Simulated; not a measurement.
## Ag: geometry relaxation (part 1 of 2)

System: Ag (2 atoms in the cell).
Method: DFT, PBEsol, plane waves, PAW, no spin polarisation.

The structure derives from an entry of the Crystallography Open Database.

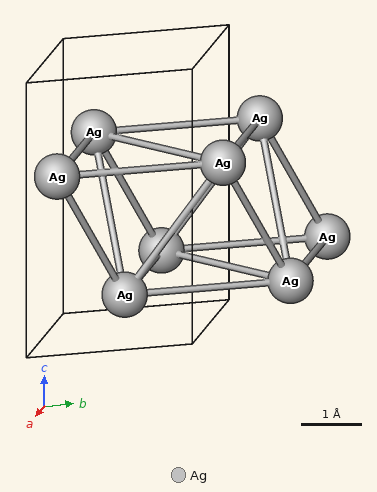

*The structure as given in the input (ball-and-stick view of the cell of the calculation, repeated 2 × 2 × 1, seen slightly off an axis). An atom can appear more than once, as a periodic image.*

## Input file
```yaml
crystal:
  lattice:
    - [2.9299980804, 0.0, 0.0]
    - [-1.4649990402, 2.5374527707, 0.0]
    - [0.0, 0.0, 4.79]
  atoms:
    - { symbol: Ag, position: [0.3333333333, 0.6666666667, 0.25] }
    - { symbol: Ag, position: [0.6666666667, 0.3333333333, 0.75] }
basis:
  ecutwfc: 420
kpoints:
  mp_grid: { grid: [18, 18, 10] }
hamiltonian:
  xc: pbesol
scf:
  occupations: { method: cold, width: 0.01 }
  initial_density: { chi_scale: 0.1 }
  mixing: { preconditioner: none }
output:
  forces: true
  eigenvalues: true
  stress: true
relax:
  adjacent_minimum: "off"
  f_tol: 0.005
  max_steps: 80
  cell: { stress_tol: 0.05 }
```

Run as:
```bash
dft run input.yaml --threads 2 --pin off --max-ram 5120MiB --backend cpu --events-out ev --progress --plain --runs-dir out
```

## What the program printed
```
Engine: dft, x86_64-unknown-linux-gnu
Pseudopotentials: kind: paw
Pseudopotential: Ag, paw, valence charge 19, recommended cutoff 420 eV (normal), Ag.paw
Functional definition: PBEsol
  exchange = pbesol_x
  correlation = pbesol_c
Crystal: 2 atoms, lattice volume = 35.612 Å³
Basis set: ecut = 420 eV, 701 PW (Γ), exchange–correlation on 40×40×72 points (8 copies of the dense FFT grid, shifted against one another)
Bands: 23, of which v1, the nominal top of the filled ones, is band 19 counted from 1 (18 counted from 0)
Symmetry: 24 space group operations
Space group: P63/mmc (ITA 194), of the structure as read, at distance tolerance 3.3e-5 Å
k-points: 222 of 3240
Non-local potential: Ag, projectors of the file, l = 0: 3, l = 1: 2, l = 2: 2, l = 3: 1
PAW form: soft (Blöchl's): semilocal exchange-correlation on the pseudo side does not see the compensation charge
PAW frozen core: Ag, regenerated for the run's functional, and the local potential with it (the file was generated under x = pbe(κ = 0.804, μ = 0.2195149727645171), c = pbe(β = 0.06672455060314922))
PAW one-centre angular grid: Ag, 590 points (default); XC on 64 Gauss nodes
Initial density: superposition of atomic densities (chi_scale 0.1, normalization cell)
Initial wavefunctions: pseudopotential atomic-orbital guess
Functional: x = pbesol(κ = 0.804, μ = 0.12345679012345678), c = pbesol(β = 0.046)
SCF iter   1: F=—  HF=-15045.071233 eV  |F-HF|=—  |Δ(HF+E_count)|=         —  Δρ=7.82e-2  dr2=2.36e0  ethr=3.10e-3  ⟨swp⟩=4.8  Hψ=19251  notcnv=0
SCF iter   2: F=—  HF=-15044.594197 eV  |F-HF|=—  |Δ(HF+E_count)|=   4.77e-1  S|Δr|=    0.00e0  Δρ=4.45e-2  dr2=4.50e-1  ethr=3.10e-3  ⟨swp⟩=2.6  Hψ=11281  notcnv=0  defer=57
SCF iter   3: F=—  HF=-15044.439082 eV  |F-HF|=—  |Δ(HF+E_count)|=   1.55e-1  S|Δr|=    0.00e0  Δρ=8.31e-3  dr2=1.23e-2  ethr=1.18e-3  ⟨swp⟩=2.1  Hψ=9300  notcnv=0  defer=60
SCF iter   4: F=—  HF=-15044.433203 eV  |F-HF|=—  |Δ(HF+E_count)|=   5.88e-3  S|Δr|=    0.00e0  Δρ=9.02e-4  dr2=3.07e-4  ethr=3.23e-5  ⟨swp⟩=2.1  Hψ=10451  notcnv=0  defer=58
SCF iter   5: F=—  HF=-15044.433129 eV  |F-HF|=—  |Δ(HF+E_count)|=   7.38e-5  S|Δr|=    0.00e0  Δρ=1.01e-4  dr2=7.28e-7  ethr=8.09e-7  ⟨swp⟩=2.1  Hψ=6682  notcnv=0  defer=58
SCF iter   6: F=—  HF=-15044.433122 eV  |F-HF|=—  |Δ(HF+E_count)|=   6.30e-6  S|Δr|=    0.00e0  Δρ=1.37e-5  dr2=5.62e-8  ethr=2.63e-10  ⟨swp⟩=6.0  Hψ=22416  notcnv=0
SCF iter   7: F=-15044.433122 eV  HF=-15044.433122 eV  |F-HF|=2.36e-11  |Δ(HF+E_count)|=   1.23e-8  S|Δr|=    0.00e0  Δρ=3.27e-7  dr2=2.66e-11  ethr=1.48e-10  ⟨swp⟩=2.0  Hψ=16901  notcnv=0
SCF 1 converged in 7 iterations: F = -15044.433122 eV  dr2 = 2.66e-11
  greatest PAW one-centre occupation: 1.001 electrons in one spin orbital (limit 2), on the Ag atom at site 1 (counted from 0), in its partial waves of l = 0
relax step   1: F+E_penalty+E_count = -15044.43312246 eV  Δ(F+E_penalty+E_count) = +0.000e0 eV  max|allowed force component| = 1.185e-17 eV/Å  Δτ_max = 0.0000 Å  P = -6.279 GPa  Ω = 35.612 Å³  (7 SCF iters, dr2 threshold 1.00e-7 eV, accepted)
Crystal: 2 atoms, lattice volume = 31.170 Å³
Basis set: ecut = 420 eV, 603 PW (Γ), exchange–correlation on 40×40×72 points (8 copies of the dense FFT grid, shifted against one another)
Initial density: handed on by an earlier stage of this run
Initial wavefunctions: those handed on with the density
iter 1 solved again at ethr=1.76e-4 eV; its pass at ethr=3.10e-3 eV (dr2=6.69e-2 eV) is discarded
SCF iter   1: F=—  HF=-15044.437387 eV  |F-HF|=—  |Δ(HF+E_count)|=         —  Δρ=1.42e-2  dr2=6.73e-2  ethr=1.76e-4  ⟨swp⟩=1.0  Hψ=25864  notcnv=0
SCF iter   2: F=—  HF=-15044.421243 eV  |F-HF|=—  |Δ(HF+E_count)|=   1.61e-2  S|Δr|=    0.00e0  Δρ=8.02e-3  dr2=1.06e-2  ethr=1.76e-4  ⟨swp⟩=2.1  Hψ=8593  notcnv=0
SCF iter   3: F=—  HF=-15044.417742 eV  |F-HF|=—  |Δ(HF+E_count)|=   3.50e-3  S|Δr|=    0.00e0  Δρ=2.20e-3  dr2=6.99e-4  ethr=2.79e-5  ⟨swp⟩=2.2  Hψ=9213  notcnv=0  defer=1
SCF iter   4: F=—  HF=-15044.417536 eV  |F-HF|=—  |Δ(HF+E_count)|=   2.06e-4  S|Δr|=    0.00e0  Δρ=1.68e-4  dr2=2.88e-6  ethr=1.84e-6  ⟨swp⟩=2.3  Hψ=7106  notcnv=0  defer=1
SCF iter   5: F=—  HF=-15044.417522 eV  |F-HF|=—  |Δ(HF+E_count)|=   1.42e-5  S|Δr|=    0.00e0  Δρ=3.64e-5  dr2=1.48e-7  ethr=5.26e-10  ⟨swp⟩=5.0  Hψ=22643  notcnv=0
SCF iter   6: F=-15044.417522 eV  HF=-15044.417522 eV  |F-HF|=1.12e-9  |Δ(HF+E_count)|=   7.11e-8  S|Δr|=    0.00e0  Δρ=3.21e-6  dr2=1.88e-9  ethr=3.90e-10  ⟨swp⟩=1.4  Hψ=16304  notcnv=0
SCF 2 converged in 6 iterations: F = -15044.417522 eV  dr2 = 1.88e-9
relax step   2: F+E_penalty+E_count = -15044.41752160 eV  Δ(F+E_penalty+E_count) = +1.560e-2 eV  max|allowed force component| = 9.252e-18 eV/Å  Δτ_max = 0.0000 Å  P = +9.801 GPa  Ω = 31.170 Å³  energy of the carried Pulay correction = +1.196e-3 eV  (6 SCF iters, dr2 threshold 2.00e-7 eV, rejected (line search))
Crystal: 2 atoms, lattice volume = 33.735 Å³
Basis set: ecut = 420 eV, 663 PW (Γ), exchange–correlation on 40×40×72 points (8 copies of the dense FFT grid, shifted against one another)
iter 1 solved again at ethr=7.05e-5 eV; its pass at ethr=3.10e-3 eV (dr2=2.68e-2 eV) is discarded
SCF iter   1: F=—  HF=-15044.486851 eV  |F-HF|=—  |Δ(HF+E_count)|=         —  Δρ=8.50e-3  dr2=2.74e-2  ethr=7.05e-5  ⟨swp⟩=1.0  Hψ=26212  notcnv=0
SCF iter   2: F=—  HF=-15044.480464 eV  |F-HF|=—  |Δ(HF+E_count)|=   6.39e-3  S|Δr|=    0.00e0  Δρ=5.11e-3  dr2=4.70e-3  ethr=7.05e-5  ⟨swp⟩=2.1  Hψ=8610  notcnv=0
SCF iter   3: F=—  HF=-15044.478963 eV  |F-HF|=—  |Δ(HF+E_count)|=   1.50e-3  S|Δr|=    0.00e0  Δρ=1.39e-3  dr2=3.24e-4  ethr=1.24e-5  ⟨swp⟩=2.2  Hψ=9042  notcnv=0
SCF iter   4: F=—  HF=-15044.478879 eV  |F-HF|=—  |Δ(HF+E_count)|=   8.35e-5  S|Δr|=    0.00e0  Δρ=1.25e-4  dr2=1.82e-6  ethr=8.54e-7  ⟨swp⟩=2.0  Hψ=8084  notcnv=0
SCF iter   5: F=—  HF=-15044.478865 eV  |F-HF|=—  |Δ(HF+E_count)|=   1.46e-5  S|Δr|=    0.00e0  Δρ=1.65e-5  dr2=3.76e-8  ethr=4.80e-9  ⟨swp⟩=2.1  Hψ=9344  notcnv=0
SCF iter   6: F=—  HF=-15044.478865 eV  |F-HF|=—  |Δ(HF+E_count)|=   1.09e-8  S|Δr|=    0.00e0  Δρ=1.78e-6  dr2=6.53e-10  ethr=9.88e-11  ⟨swp⟩=2.7  Hψ=9076  notcnv=0
SCF iter   7: F=-15044.478865 eV  HF=-15044.478865 eV  |F-HF|=9.09e-12  |Δ(HF+E_count)|=  2.71e-10  S|Δr|=    0.00e0  Δρ=2.24e-7  dr2=1.23e-11  ethr=1.00e-12  ⟨swp⟩=5.1  Hψ=21138  notcnv=0
SCF 3 converged in 7 iterations: F = -15044.478865 eV  dr2 = 1.23e-11
relax step   3: F+E_penalty+E_count = -15044.47886451 eV  Δ(F+E_penalty+E_count) = -4.574e-2 eV  max|allowed force component| = 1.850e-17 eV/Å  Δτ_max = 0.0000 Å  P = -1.141 GPa  Ω = 33.735 Å³  energy of the carried Pulay correction = +4.865e-4 eV  (7 SCF iters, accepted)
Crystal: 2 atoms, lattice volume = 33.345 Å³
iter 1 solved again at ethr=9.96e-7 eV; its pass at ethr=3.10e-3 eV (dr2=3.79e-4 eV) is discarded
SCF iter   1: F=—  HF=-15044.480278 eV  |F-HF|=—  |Δ(HF+E_count)|=         —  Δρ=1.21e-3  dr2=5.37e-4  ethr=9.96e-7  ⟨swp⟩=2.0  Hψ=25297  notcnv=0
SCF iter   2: F=—  HF=-15044.480152 eV  |F-HF|=—  |Δ(HF+E_count)|=   1.26e-4  S|Δr|=    0.00e0  Δρ=7.16e-4  dr2=9.28e-5  ethr=9.96e-7  ⟨swp⟩=2.0  Hψ=9158  notcnv=0
SCF iter   3: F=—  HF=-15044.480122 eV  |F-HF|=—  |Δ(HF+E_count)|=   3.07e-5  S|Δr|=    0.00e0  Δρ=1.92e-4  dr2=5.93e-6  ethr=2.44e-7  ⟨swp⟩=2.3  Hψ=8339  notcnv=0
SCF iter   4: F=-15044.480120 eV  HF=-15044.480120 eV  |F-HF|=7.96e-9  |Δ(HF+E_count)|=   1.69e-6  S|Δr|=    0.00e0  Δρ=1.48e-5  dr2=2.31e-8  ethr=5.26e-10  ⟨swp⟩=3.0  Hψ=19013  notcnv=0
SCF 4 converged in 4 iterations: F = -15044.480120 eV  dr2 = 2.31e-8
relax step   4: F+E_penalty+E_count = -15044.48012001 eV  Δ(F+E_penalty+E_count) = -1.255e-3 eV  max|allowed force component| = 8.674e-18 eV/Å  Δτ_max = 0.0000 Å  P = +0.211 GPa  Ω = 33.345 Å³  energy of the carried Pulay correction = +5.910e-4 eV  (4 SCF iters, dr2 threshold 2.00e-7 eV, accepted)
Crystal: 2 atoms, lattice volume = 33.403 Å³
iter 1 solved again at ethr=2.32e-8 eV; its pass at ethr=3.10e-3 eV (dr2=8.80e-6 eV) is discarded
SCF iter   1: F=—  HF=-15044.480151 eV  |F-HF|=—  |Δ(HF+E_count)|=         —  Δρ=1.87e-4  dr2=1.27e-5  ethr=2.32e-8  ⟨swp⟩=2.0  Hψ=24631  notcnv=0
SCF iter   2: F=—  HF=-15044.480144 eV  |F-HF|=—  |Δ(HF+E_count)|=   6.36e-6  S|Δr|=    0.00e0  Δρ=1.07e-4  dr2=2.14e-6  ethr=2.32e-8  ⟨swp⟩=2.0  Hψ=8375  notcnv=0
SCF iter   3: F=-15044.480144 eV  HF=-15044.480144 eV  |F-HF|=5.01e-8  |Δ(HF+E_count)|=   7.06e-7  S|Δr|=    0.00e0  Δρ=2.70e-5  dr2=1.18e-7  ethr=3.23e-10  ⟨swp⟩=2.8  Hψ=20724  notcnv=0
SCF 5 converged in 3 iterations: F = -15044.480144 eV  dr2 = 1.18e-7
relax step   5: F+E_penalty+E_count = -15044.48014363 eV  Δ(F+E_penalty+E_count) = -2.362e-5 eV  max|allowed force component| = 1.041e-17 eV/Å  Δτ_max = 0.0000 Å  P = +0.006 GPa  Ω = 33.403 Å³  energy of the carried Pulay correction = +5.755e-4 eV  (3 SCF iters, dr2 threshold 1.23e-7 eV, accepted)
Basis set: ecut = 420 eV, 663 PW (Γ), exchange–correlation on 40×40×64 points (8 copies of the dense FFT grid, shifted against one another)
Initial wavefunctions: pseudopotential atomic-orbital guess (no wavefunctions were taken with the density)
iter 1 solved again at ethr=3.52e-9 eV; its pass at ethr=3.10e-3 eV (dr2=1.34e-6 eV) is discarded
SCF iter   1: F=—  HF=-15044.479463 eV  |F-HF|=—  |Δ(HF+E_count)|=         —  Δρ=1.45e-4  dr2=1.17e-6  ethr=3.52e-9  ⟨swp⟩=3.3  Hψ=34254  notcnv=0
SCF iter   2: F=—  HF=-15044.479461 eV  |F-HF|=—  |Δ(HF+E_count)|=   1.85e-6  S|Δr|=    0.00e0  Δρ=6.99e-5  dr2=3.88e-7  ethr=3.09e-9  ⟨swp⟩=2.0  Hψ=9293  notcnv=0
SCF iter   3: F=—  HF=-15044.479462 eV  |F-HF|=—  |Δ(HF+E_count)|=   1.92e-7  S|Δr|=    0.00e0  Δρ=3.19e-5  dr2=6.48e-8  ethr=1.02e-9  ⟨swp⟩=2.0  Hψ=7174  notcnv=0
SCF iter   4: F=—  HF=-15044.479462 eV  |F-HF|=—  |Δ(HF+E_count)|=   5.71e-8  S|Δr|=    0.00e0  Δρ=3.15e-6  dr2=9.07e-10  ethr=1.71e-10  ⟨swp⟩=2.0  Hψ=8302  notcnv=0
SCF iter   5: F=-15044.479462 eV  HF=-15044.479462 eV  |F-HF|=0.00e0  |Δ(HF+E_count)|=  8.29e-10  S|Δr|=    0.00e0  Δρ=7.42e-8  dr2=5.99e-13  ethr=1.00e-12  ⟨swp⟩=3.6  Hψ=22063  notcnv=0
SCF 6 converged in 5 iterations: F = -15044.479462 eV  dr2 = 5.99e-13
relax step   6: F+E_penalty+E_count = -15044.47946161 eV  Δ(F+E_penalty+E_count) = +6.820e-4 eV  max|allowed force component| = 1.388e-17 eV/Å  Δτ_max = 0.0000 Å  P = +0.018 GPa  Ω = 33.403 Å³  stress off target by 3.91e-2 GPa  SCF on the basis re-selected at this cell (its energy is not comparable with the rows above)  (5 SCF iters)
```

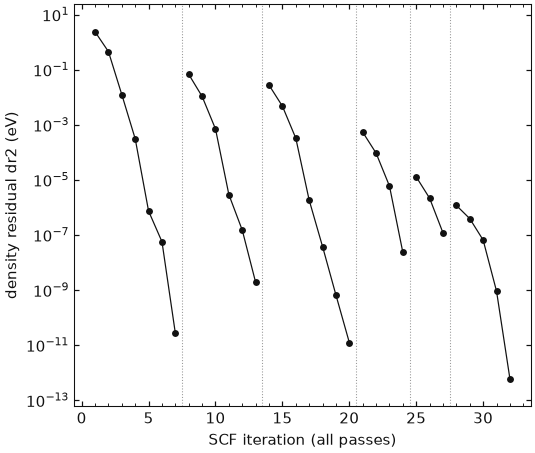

*Convergence of the self-consistent field: density residual dr2 against the SCF iteration. The dotted lines part the SCF passes of the relaxation: geometry steps, rejected trials and re-solves on a re-selected basis.*

The 6 passes take 3 to 7 iterations each, 32 in all.
